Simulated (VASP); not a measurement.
# Bands of CoTe along high-symmetry lines by spin

CoTe (space group P6₃/mmc, No. 194); a = 3.886 Å and c = 5.360 Å. Computed with LDA+U in VASP (a plane-wave cutoff of 350 eV and 6 × 6 × 4 k-points). The cell of 4 atoms carries a moment of 2.39 μB. Zero is the Fermi level, the same for both spins.

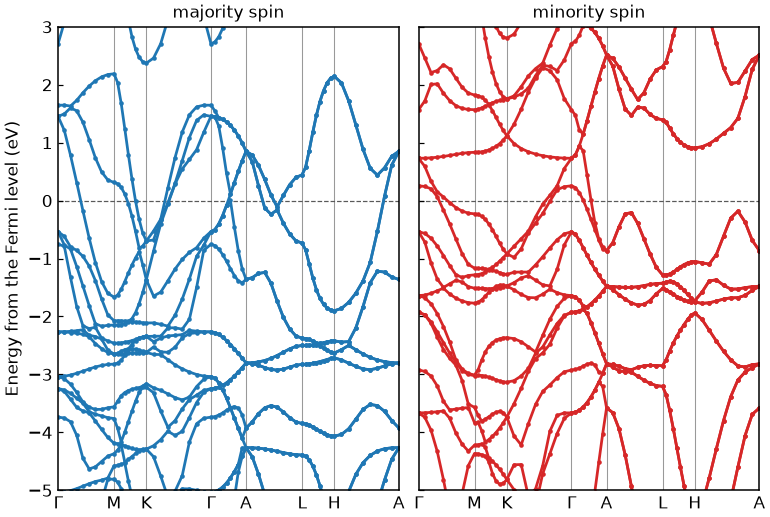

Four majority bands cross the Fermi level. Two minority bands cross the Fermi level. The bands are those of this one magnetic state; whether another order of the moments lies lower isn't tested here. Spin–orbit coupling is left out; with Te in the crystal it would split and shift some of these bands, gaps included.

Run time: 11 s on 8 MPI ranks of Intel Xeon 6975P-C (Granite Rapids), shared host (VASP, SCF and bands, LDA+U, spin-polarised, CoTe, 4 atoms, k-mesh 6×6×4, cutoff 350 eV).
